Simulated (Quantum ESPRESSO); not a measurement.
# Monolayer H-MoS2: surface electronic structure, part 4 of 9

Wanted: the bands by layer, the work function or ionisation potential, and valence spectra of monolayer H-MoS2.

What experiments report for this system:
- Band energy, valence band maximum at K above that at Gamma: 0.16 eV (scanning tunnelling spectroscopy; monolayer grown on HOPG; 77 K; Difference of STS thresholds assigned to K and Gamma; monolayer on graphite). “Determination of band alignment in the single-layer MoS2/WSe2 heterojunction”, 2015, pmc:4518320.
- Spin–orbit splitting, valence band splitting at K: 144 meV (ARPES, EDC fit, hv=31 eV; MBE-grown epitaxial monolayer islands on graphene/Ir(111); 20 K; From a fit to the energy distribution curve at K; supported on graphene/Ir(111)). “Narrow photoluminescence peak of epitaxial MoS2 on graphene/Ir(111)”, 2018, arxiv:1809.01886.
- Spin–orbit splitting, valence band splitting at K: 145 meV (ARPES; epitaxial monolayer on gold; Literature value cited from ref. 46; epitaxial monolayer on gold, substrate interaction possible). Quoted in “Excitons, trions and Rydberg states in monolayer MoS2 revealed by low temperature photocurrent spectroscopy”, 2020, arxiv:2004.02526.

Quantum ESPRESSO 7.5; DFT, PBE, plane waves, ultrasoft GBRV pseudopotentials, scalar-relativistic (the session's first sound run).

So far, gap on the k-mesh (eV): step 2 (the crystal that the slab is cut from: self-consistent run) 0.956.

## (5) Relaxation

System of this step: MoS2. The cell holds 3 atoms: 2 S and 1 Mo. Cell: a = 3.160 Å, b = 3.160 Å, c = 18.081 Å, α = 90.0°, β = 90.0°, γ = 120.0°. It derives from MoS2. How the cell was made: sheets cut from a layered crystal; 1 sheet. Regions: L1, 1 atom (1 S); L2, 1 atom (1 Mo); L3, 1 atom (1 S). Vacuum lies along c.

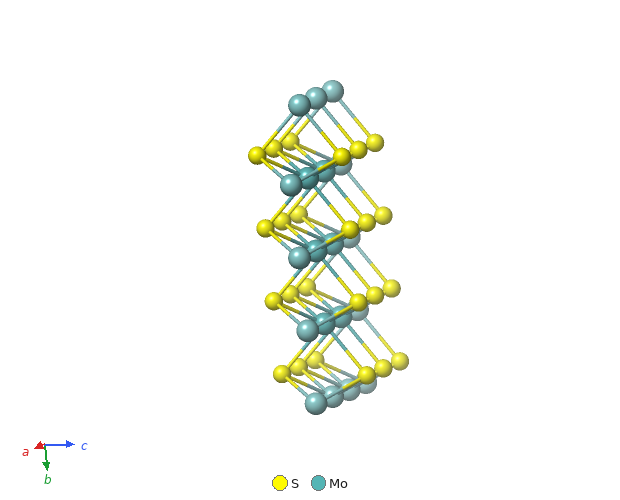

The cell of this step (sulfur yellow, molybdenum teal). 2×3×1 cells are drawn. Some periodic images of atoms are drawn too.

The cut or typed positions aren't at rest, and spectra shift with geometry, so the relaxation comes first. A dispersion term is on.

relax.in reads:

```
&control
  calculation = 'vc-relax'
  prefix = 'pes'
  outdir = './tmp'
  pseudo_dir = './pp'
  tprnfor = .true.
  nstep = 45
  forc_conv_thr = 0.00117
/
&system
  ibrav = 0
  nat = 3
  ntyp = 2
  ecutwfc = 40.0
  ecutrho = 200.0
  occupations = 'smearing'
  nbnd = 21
  smearing = 'fd'
  degauss = 0.00147
  vdw_corr = 'dft-d3'
  dftd3_version = 4
/
&electrons
  conv_thr = 3e-09
  mixing_beta = 0.3
  electron_maxstep = 120
  mixing_mode = 'local-TF'
/
&ions
/
&cell
  cell_dofree = '2Dxy'
/
ATOMIC_SPECIES
S 32.0600 s_pbe_v1.4.uspp.F.UPF
Mo 95.9500 mo_pbe_v1.uspp.F.UPF
CELL_PARAMETERS angstrom
 3.160000000 0.000000000 0.000000000
 -1.580000000 2.736640276 0.000000000
 0.000000000 0.000000000 18.081150000
ATOMIC_POSITIONS crystal
S 0.000000000 0.000000000 0.585203375
Mo 0.666666667 0.333333333 0.499829933
S 0.000000000 0.000000000 0.414796625
K_POINTS automatic
12 12 1 0 0 0
```

Command:

```bash
$ OMP_NUM_THREADS=1 mpirun -n 8 pw.x -nk 8 -in relax.in > relax.out
```

The log of the run:

```text
[banner, memory and clock lines left out]
Program PWSCF v.7.5 starts

          URL

     Message from routine setup:
     using ibrav=0 with symmetry is DISCOURAGED, use correct ibrav instead

     G-vector sticks info

     bravais-lattice index     =            0
     lattice parameter (alat)  =       5.9715  a.u.
     unit-cell volume          =    1055.1822 (a.u.)^3
     number of atoms/cell      =            3
     number of atomic types    =            2
     number of electrons       =        26.00
     number of Kohn-Sham states=           21
     kinetic-energy cutoff     =      40.0000  Ry
     charge density cutoff     =     200.0000  Ry
     scf convergence threshold =      3.0E-09
     mixing beta               =       0.3000
     number of iterations used =            8  local-TF  mixing
     energy convergence thresh.=      1.0E-04
     force convergence thresh. =      1.2E-03
     press convergence thresh. =      5.0E-01
     Exchange-correlation= SLA  PW   PBE  PBE
                           (   1   4   3   4   0   0   0)
     nstep                     =           45

     celldm(1)=   5.971535  celldm(2)=   0.000000  celldm(3)=   0.000000
     celldm(4)=   0.000000  celldm(5)=   0.000000  celldm(6)=   0.000000

     crystal axes: (cart. coord. in units of alat)
               a(1) = (   1.000000   0.000000   0.000000 )
               a(2) = (  -0.500000   0.866025   0.000000 )
               a(3) = (   0.000000   0.000000   5.721883 )

     reciprocal axes: (cart. coord. in units 2 pi/alat)
               b(1) = (  1.000000  0.577350 -0.000000 )
               b(2) = (  0.000000  1.154701  0.000000 )
               b(3) = (  0.000000 -0.000000  0.174768 )

     PseudoPot. # 1 for S  read from file:
     ./pp/s_pbe_v1.4.uspp.F.UPF
     Pseudo is Ultrasoft + core correction, Zval =  6.0
     Generated by new atomic code, or converted to UPF format
     Using radial grid of  907 points,  6 beta functions with:
                l(1) =   0
                l(2) =   0
                l(3) =   1
                l(4) =   1
                l(5) =   2
                l(6) =   2
     Q(r) pseudized with  8 coefficients,  rinner =    1.300   1.300   1.300
                                                       1.300   1.300

     PseudoPot. # 2 for Mo read from file:
     ./pp/mo_pbe_v1.uspp.F.UPF
     Pseudo is Ultrasoft + core correction, Zval = 14.0
     Generated by new atomic code, or converted to UPF format
     Using radial grid of  889 points,  6 beta functions with:
                l(1) =   0
                l(2) =   0
                l(3) =   1
                l(4) =   1
                l(5) =   2
                l(6) =   2
     Q(r) pseudized with  6 coefficients,  rinner =    1.000   1.000   1.000
                                                       1.000   1.000

     atomic species   valence    mass     pseudopotential
     S                 6.00    32.06000     S ( 1.00)
     Mo               14.00    95.95000     Mo( 1.00)

      6 Sym. Ops. (no inversion) found

   Cartesian axes

     site n.     atom                  positions (alat units)
         1        S      tau(   1) = (   0.0000000   0.0000000   3.3484652  )
         2        Mo     tau(   2) = (   0.5000000   0.2886751   2.8599684  )
         3        S      tau(   3) = (   0.0000000   0.0000000   2.3734177  )

     DFT-D3 Dispersion Correction (3-body terms):
       Reference C6 values for interpolation:

         atom   Coordination number   C6
         S          0.000           268.01
         S          0.995           261.99
         S          1.990           251.62
         Mo         0.000          1691.79
         Mo         1.942          1004.01
         Mo        11.056           674.22

       Values used:

         atom   Coordination number  R0_AB[au]  C6      C8
         S          3.764            3.128    251.62  12327.25
         Mo        10.141            3.547    674.22  77634.20
         S          3.766            3.128    251.62  12327.25

         Molecular C6 ( Ry / a.u.^6 ) =      3323.66

     number of k points=    19  Fermi-Dirac smearing, width (Ry)=  0.0015
                       cart. coord. in units 2pi/alat
        k(    1) = (   0.0000000   0.0000000   0.0000000), wk =   0.0138889
        k(    2) = (   0.0000000   0.0962250   0.0000000), wk =   0.0833333
        k(    3) = (   0.0000000   0.1924501   0.0000000), wk =   0.0833333
        k(    4) = (   0.0000000   0.2886751   0.0000000), wk =   0.0833333
        k(    5) = (   0.0000000   0.3849002   0.0000000), wk =   0.0833333
        k(    6) = (   0.0000000   0.4811252   0.0000000), wk =   0.0833333
        k(    7) = (   0.0000000  -0.5773503   0.0000000), wk =   0.0416667
        k(    8) = (   0.0833333   0.1443376   0.0000000), wk =   0.0833333
        k(    9) = (   0.0833333   0.2405626   0.0000000), wk =   0.1666667
        k(   10) = (   0.0833333   0.3367877   0.0000000), wk =   0.1666667
        k(   11) = (   0.0833333   0.4330127   0.0000000), wk =   0.1666667
        k(   12) = (   0.0833333   0.5292377   0.0000000), wk =   0.1666667
        k(   13) = (   0.1666667   0.2886751   0.0000000), wk =   0.0833333
        k(   14) = (   0.1666667   0.3849002   0.0000000), wk =   0.1666667
        k(   15) = (   0.1666667   0.4811252   0.0000000), wk =   0.1666667
        k(   16) = (   0.1666667   0.5773503   0.0000000), wk =   0.0833333
[...]
Dense  grid:    50595 G-vectors     FFT dimensions: (  27,  27, 160)

     Smooth grid:    35885 G-vectors     FFT dimensions: (  25,  25, 144)

     Initial potential from superposition of free atoms

     starting charge      25.9989, renormalised to      26.0000

     negative rho (up, down):  2.411E-03 0.000E+00
     Starting wfcs are   21 randomized atomic wfcs

     per-process dynamical memory:    59.3 Mb

     Self-consistent Calculation

     iteration #  1     ecut=    40.00 Ry     beta= 0.30
     Davidson diagonalization with overlap
     ethr =  1.00E-02,  avg # of iterations =  6.3

     Threshold (ethr) on eigenvalues was too large:
     Diagonalizing with lowered threshold

     Davidson diagonalization with overlap
     ethr =  4.07E-04,  avg # of iterations =  4.0

     negative rho (up, down):  1.378E-03 0.000E+00

     total energy              =    -187.82250953 Ry
     estimated scf accuracy    <       0.12175795 Ry

     iteration #  2     ecut=    40.00 Ry     beta= 0.30
     Davidson diagonalization with overlap
     ethr =  4.68E-04,  avg # of iterations =  1.0

     negative rho (up, down):  1.037E-04 0.000E+00

[...]
k(   12) = (   0.0835289   0.5304798   0.0000000), wk =   0.1666667
        k(   13) = (   0.1670578   0.2893526   0.0000000), wk =   0.0833333
        k(   14) = (   0.1670578   0.3858035   0.0000000), wk =   0.1666667
        k(   15) = (   0.1670578   0.4822544   0.0000000), wk =   0.1666667
        k(   16) = (   0.1670578   0.5787052   0.0000000), wk =   0.0833333
        k(   17) = (   0.2505867   0.4340289   0.0000000), wk =   0.0833333
        k(   18) = (   0.2505867   0.5304798   0.0000000), wk =   0.1666667
        k(   19) = (   0.3341156   0.5787052   0.0000000), wk =   0.0277778

     Dense  grid:    50319 G-vectors     FFT dimensions: (  27,  27, 160)

     Smooth grid:    35723 G-vectors     FFT dimensions: (  24,  24, 144)

     Initial potential from superposition of free atoms

     starting charge      25.9989, renormalised to      26.0000

[...]
Starting wfcs are   21 randomized atomic wfcs

     per-process dynamical memory:    59.6 Mb

     Self-consistent Calculation

[...]
c_bands:  1 eigenvalues not converged
     c_bands:  1 eigenvalues not converged
[...]
total energy              =    -187.80050660 Ry
[...]
iteration #  9     ecut=    40.00 Ry     beta= 0.30
     Davidson diagonalization with overlap
     ethr =  8.76E-07,  avg # of iterations =  1.9

[...]
total energy              =    -187.80058557 Ry
     estimated scf accuracy    <       0.00013187 Ry

     iteration # 10     ecut=    40.00 Ry     beta= 0.30
     Davidson diagonalization with overlap
     ethr =  5.07E-07,  avg # of iterations =  4.5

[...]
total energy              =    -187.80060340 Ry
     estimated scf accuracy    <       0.00000818 Ry

     iteration # 11     ecut=    40.00 Ry     beta= 0.30
     Davidson diagonalization with overlap
     ethr =  3.15E-08,  avg # of iterations =  2.1

     negative rho (up, down):  2.481E-03 0.000E+00

     total energy              =    -187.80060283 Ry
     estimated scf accuracy    <       0.00000581 Ry

     iteration # 12     ecut=    40.00 Ry     beta= 0.30
     Davidson diagonalization with overlap
     ethr =  2.24E-08,  avg # of iterations =  2.0

     negative rho (up, down):  2.466E-03 0.000E+00

     total energy              =    -187.80060394 Ry
     estimated scf accuracy    <       0.00000022 Ry

     iteration # 13     ecut=    40.00 Ry     beta= 0.30
     Davidson diagonalization with overlap
     ethr =  8.59E-10,  avg # of iterations =  2.2

     negative rho (up, down):  2.469E-03 0.000E+00

     total energy              =    -187.80060397 Ry
     estimated scf accuracy    <       0.00000005 Ry

     iteration # 14     ecut=    40.00 Ry     beta= 0.30
     Davidson diagonalization with overlap
     ethr =  2.05E-10,  avg # of iterations =  2.3

     negative rho (up, down):  2.466E-03 0.000E+00

     total energy              =    -187.80060399 Ry
     estimated scf accuracy    <          2.0E-09 Ry

     iteration # 15     ecut=    40.00 Ry     beta= 0.30
     Davidson diagonalization with overlap
     ethr =  7.81E-12,  avg # of iterations =  4.3

     negative rho (up, down):  2.467E-03 0.000E+00

     total energy              =    -187.80060398 Ry
     estimated scf accuracy    <          1.7E-09 Ry

     iteration # 16     ecut=    40.00 Ry     beta= 0.30
     Davidson diagonalization with overlap
     ethr =  6.41E-12,  avg # of iterations =  2.0

     negative rho (up, down):  2.467E-03 0.000E+00

     End of self-consistent calculation

[...]
k =-0.0000 0.0965 0.0000 (  4421 PWs)   bands (ev):

[...]
k =-0.0000 0.1929 0.0000 (  4453 PWs)   bands (ev):

[...]
k =-0.0000 0.2894 0.0000 (  4462 PWs)   bands (ev):

[...]
k =-0.0000 0.3858 0.0000 (  4486 PWs)   bands (ev):

[...]
k =-0.0000 0.4823 0.0000 (  4482 PWs)   bands (ev):

[...]
k = 0.0000-0.5787 0.0000 (  4480 PWs)   bands (ev):

[...]
k = 0.0835 0.5305 0.0000 (  4505 PWs)   bands (ev):

[...]
3.8784   6.1073   7.9469   8.1039   8.6551

          k = 0.1671 0.2894 0.0000 (  4482 PWs)   bands (ev):

[...]
3.9219   6.2746   6.6045   7.2668   8.6403

          k = 0.1671 0.3858 0.0000 (  4487 PWs)   bands (ev):

[...]
4.1502   7.0965   7.4119   7.8130   8.1026

          k = 0.1671 0.4823 0.0000 (  4503 PWs)   bands (ev):

[...]
4.1806   6.7172   8.1962   8.2360   8.8996

          k = 0.1671 0.5787 0.0000 (  4534 PWs)   bands (ev):

   -61.1490 -35.4798 -35.2639 -35.2582 -12.4226 -12.3294  -5.7893  -5.4913
    -4.3178  -3.5014  -2.6862  -2.2687  -0.6344   1.9017   2.8048   3.1816
     4.1487   6.2400   8.7806   8.8219   9.1958

          k = 0.2506 0.4340 0.0000 (  4508 PWs)   bands (ev):

   -61.1514 -35.4381 -35.2777 -35.2631 -12.5794 -12.3850  -5.5098  -5.3183
    -3.9442  -3.6208  -3.2707  -1.9983  -0.8406   1.8928   2.5952   2.7831
     4.3610   7.2207   7.9836   8.2369   8.6328

          k = 0.2506 0.5305 0.0000 (  4531 PWs)   bands (ev):

   -61.1475 -35.4431 -35.3184 -35.2554 -12.3495 -12.2810  -5.6729  -5.3868
    -4.1826  -3.5588  -3.4164  -2.3445  -0.5264   1.6812   2.8107   3.0388
     4.5102   6.7210   7.8921   8.9368   9.4963

          k = 0.3341 0.5787 0.0000 (  4548 PWs)   bands (ev):

   -61.1461 -35.4123 -35.3663 -35.2526 -12.2666 -12.2374  -5.8231  -4.9881
    -4.4556  -3.8917  -3.2542  -2.5393  -0.3343   1.4473   2.7042   3.2880
     4.6796   6.9647   7.2541   9.2528  10.1315

     the Fermi energy is     0.2451 ev

!    total energy              =    -187.80060399 Ry
     estimated scf accuracy    <          1.9E-11 Ry
     smearing contrib. (-TS)   =      -0.00000000 Ry
     internal energy E=F+TS    =    -187.80060399 Ry

     The total energy is F=E-TS. E is the sum of the following terms:
     one-electron contribution =    -975.54791810 Ry
     hartree contribution      =     488.78561386 Ry
     xc contribution           =     -36.31006406 Ry
     ewald contribution        =     335.34127271 Ry
     DFT-D3 Dispersion         =      -0.06950839 Ry

     convergence has been achieved in  16 iterations

     negative rho (up, down):  2.467E-03 0.000E+00

     Forces acting on atoms (cartesian axes, Ry/au):

     atom    1 type  1   force =     0.00000000   -0.00000000   -0.00033361
     atom    2 type  2   force =    -0.00000000    0.00000000    0.00004264
     atom    3 type  1   force =    -0.00000000    0.00000000    0.00029097

     Total force =     0.000445     Total SCF correction =     0.000008

     Computing stress (Cartesian axis) and pressure

     negative rho (up, down):  2.467E-03 0.000E+00
          total   stress  (Ry/bohr**3)                   (kbar)     P=       -0.30
  -0.00000064   0.00000000   0.00000000           -0.09        0.00        0.00
  -0.00000000  -0.00000064   0.00000000           -0.00       -0.09        0.00
   0.00000000   0.00000000  -0.00000485            0.00        0.00       -0.71

     XML data file, charge density, pseudopotentials, collected wavefunctions

                                        0.00s GPU  (    1057 calls)

Note: The following floating-point exceptions are signalling: IEEE_UNDERFLOW_FLAG
Note: The following floating-point exceptions are signalling: IEEE_UNDERFLOW_FLAG
Note: The following floating-point exceptions are signalling: IEEE_UNDERFLOW_FLAG
Note: The following floating-point exceptions are signalling: IEEE_UNDERFLOW_FLAG
Note: The following floating-point exceptions are signalling: IEEE_UNDERFLOW_FLAG
Note: The following floating-point exceptions are signalling: IEEE_UNDERFLOW_FLAG
Note: The following floating-point exceptions are signalling: IEEE_UNDERFLOW_FLAG
Note: The following floating-point exceptions are signalling: IEEE_UNDERFLOW_FLAG
```

Run time: 2.1 min. Hardware: 8 MPI ranks of Arm Neoverse N1, shared host; 17 min of CPU time.

The steps of the relaxation:

| step | energy less that of the first step (eV) | largest force (eV/Å) | volume (Å³) |
| --- | --- | --- | --- |
| 1 | 0.0000 | 0.5106 | 156.36 |
| 2 | -0.0071 | 0.2606 | 156.51 |
| 3 | -0.0105 | 0.0390 | 156.55 |
| 4 | -0.0108 | 0.0044 | 156.41 |
| 5 | -0.0110 | 0.0147 | 156.19 |
| 6 | -0.0113 | 0.0189 | 155.85 |
| 7 | -0.0113 | 0.0086 | 155.63 |
| 8 | -0.0111 | 0.0086 | 155.63 |

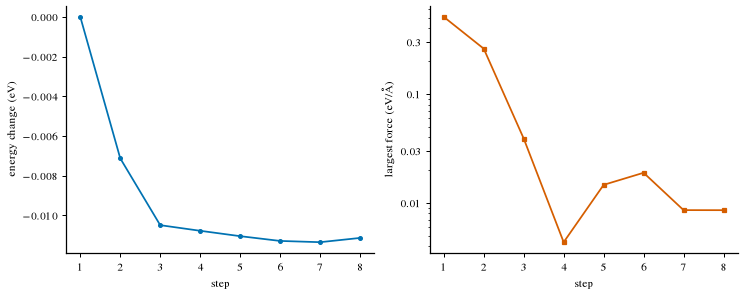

Energy and largest force along the relaxation.

| cell as run | before | after | change |
| --- | --- | --- | --- |
| a (Å) | 3.160 | 3.153 | -0.2 % |
| b (Å) | 3.160 | 3.153 | -0.2 % |

The atoms that moved most (Å, along periodic axes as changes of fractional coordinates times the final cell, across vacuum about the mean position):

| atom | dx | dy | dz | length |
| --- | --- | --- | --- | --- |
| S3 | 0.000 | 0.000 | -0.027 | 0.027 |
| S1 | 0.000 | 0.000 | 0.025 | 0.025 |

The relaxed structure:

```xyz
3
Lattice="3.1526 0.0000 0.0000 -1.5763 2.7302 0.0000 0.0000 0.0000 18.0812" Properties=species:S:1:pos:R:3
S     0.0000    0.0000   10.6065
Mo    1.5763    0.9101    9.0395
S     0.0000    0.0000    7.4726
```

Numbers from this step:

```
free energy       : -2555.1574 eV
Fermi energy      : 0.2451 eV
pressure          : -0.03 GPa
gap on the k-mesh : 1.782 eV
```

The relaxation ends with a largest force of 0.0086 eV/Å.

(Continued in part 5 of 9.)

[Logs are printed without paths, hosts, clocks, repeated set-up lines and the standing remarks that a program may print on its own settings, such as how far it seeks lower states.]

[Hosts, paths, dates, database ids (printed as entryN), source tags and the programs' standing remarks are cut or masked in the printed files.]

[Maps of the electrostatic potential energy from the unnamed code leave out the sawtooth potential of an applied field or a dipole correction, so their vacuum need not be flat; work functions include it.]
